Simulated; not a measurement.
## CH₅Sn (charge +1): single-point calculation

System: CH₅Sn, charge +1.
Method: RKS PBE0-D4/def2-TZVPP.

The geometry comes from this level: PBE0-D4/def2-TZVP.

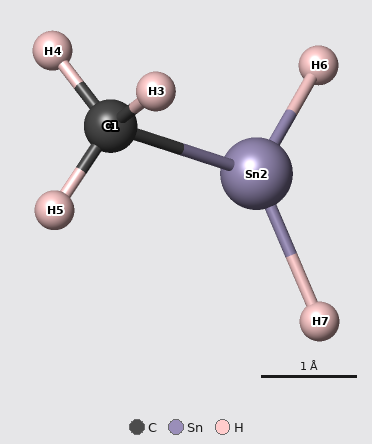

Fig. 1: The structure (ball-and-stick view, seen at a tilt; atoms are numbered from 1 in the order of the input). Sticks mark near contacts.

The input:
```yaml
crystal:
  periodic: [false, false, false]
  atoms:
    - {symbol: C, position_ang: [-0.647812, -0.579515, -0.496922]}
    - {symbol: Sn, position_ang: [0.708514, 0.651675, 0.522116]}
    - {symbol: H, position_ang: [-0.835050, -1.449393, 0.141198]}
    - {symbol: H, position_ang: [-1.582551, -0.042432, -0.654699]}
    - {symbol: H, position_ang: [-0.208436, -0.910527, -1.437223]}
    - {symbol: H, position_ang: [0.184086, 1.845335, 1.601636]}
    - {symbol: H, position_ang: [2.381250, 0.484858, 0.323892]}
basis:
  gaussian: {orbitals: def2-TZVPP}
total_charge: 1
hamiltonian: {xc: pbe0, dispersion: d4}
output: {orbitals: {seedname: orbitals}}
```

Run on 2 threads of Arm Neoverse V2, 23 GiB of memory available, shared host.

Launched with:
```bash
dft run in.yaml --threads 2 --pin off --events-out ev --progress --plain --max-ram 4352MiB
```

Log:
```
Functional definition: PBE0
  name "PBE0"
  cite "Adamo & Barone, J. Chem. Phys. 110, 6158 (1999) doi:10.1063/1.478522"
  cite "Perdew, Burke & Ernzerhof, Phys. Rev. Lett. 77, 3865 (1996) doi:10.1103/PhysRevLett.77.3865"
  parent pbe
  parameter a = 0.25
  parameter kappa = 0.804
  parameter beta = 0.06672455060314922
  exchange = (1 - a)*pbe_x(kappa = kappa, mu = beta*pi^2/3) + a*exact_x
  correlation = pbe_c(beta = beta)
936 factors; their error is unknown
mean field evaluation 1: about -6927.9112 eV, gradient 7.5e1 eV
mean field evaluation 2: about -6903.5031 eV, gradient 1.0e2 eV
mean field evaluation 4: about -6940.6887 eV, gradient 4.4e0 eV
mean field evaluation 8: about -6940.7864 eV, gradient 3.9e-1 eV
mean field -6940.78655787 eV, -255.0692013678 hartree, gradient 6.5e-5 eV, S^2 0.000000; 0 other end points of the search recorded, 0 dependent functions left out
reference -6940.78658768 eV, -255.0692024629 hartree; 16, 16 occupied and 135, 135 virtual orbitals, 936 factors
Total energy: -6940.85093499 eV, -255.0715671831 hartree
```

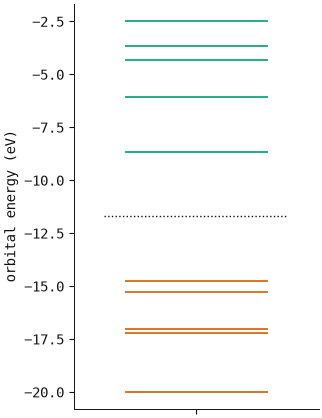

Fig. 2: Orbital energies near the frontier; the dotted line parts filled from empty levels, and levels within 0.02 eV of each other stand side by side. Highest filled −14.76 eV, lowest empty −8.65 eV, 6.11 eV apart.

Results in brief:

| quantity | value |
| --- | --- |
| outcome | converged |
| total energy | −6940.8509 eV |
| mean-field energy | −6940.7866 eV |
| dispersion energy | −0.0643 eV |
| SCF solution under orbital rotations | stable |
| HOMO | −14.76 eV |
| LUMO | −8.65 eV |
| wall time | 1.5 s (CPU time 2.8 s) |
| peak memory | 0.25 GiB |
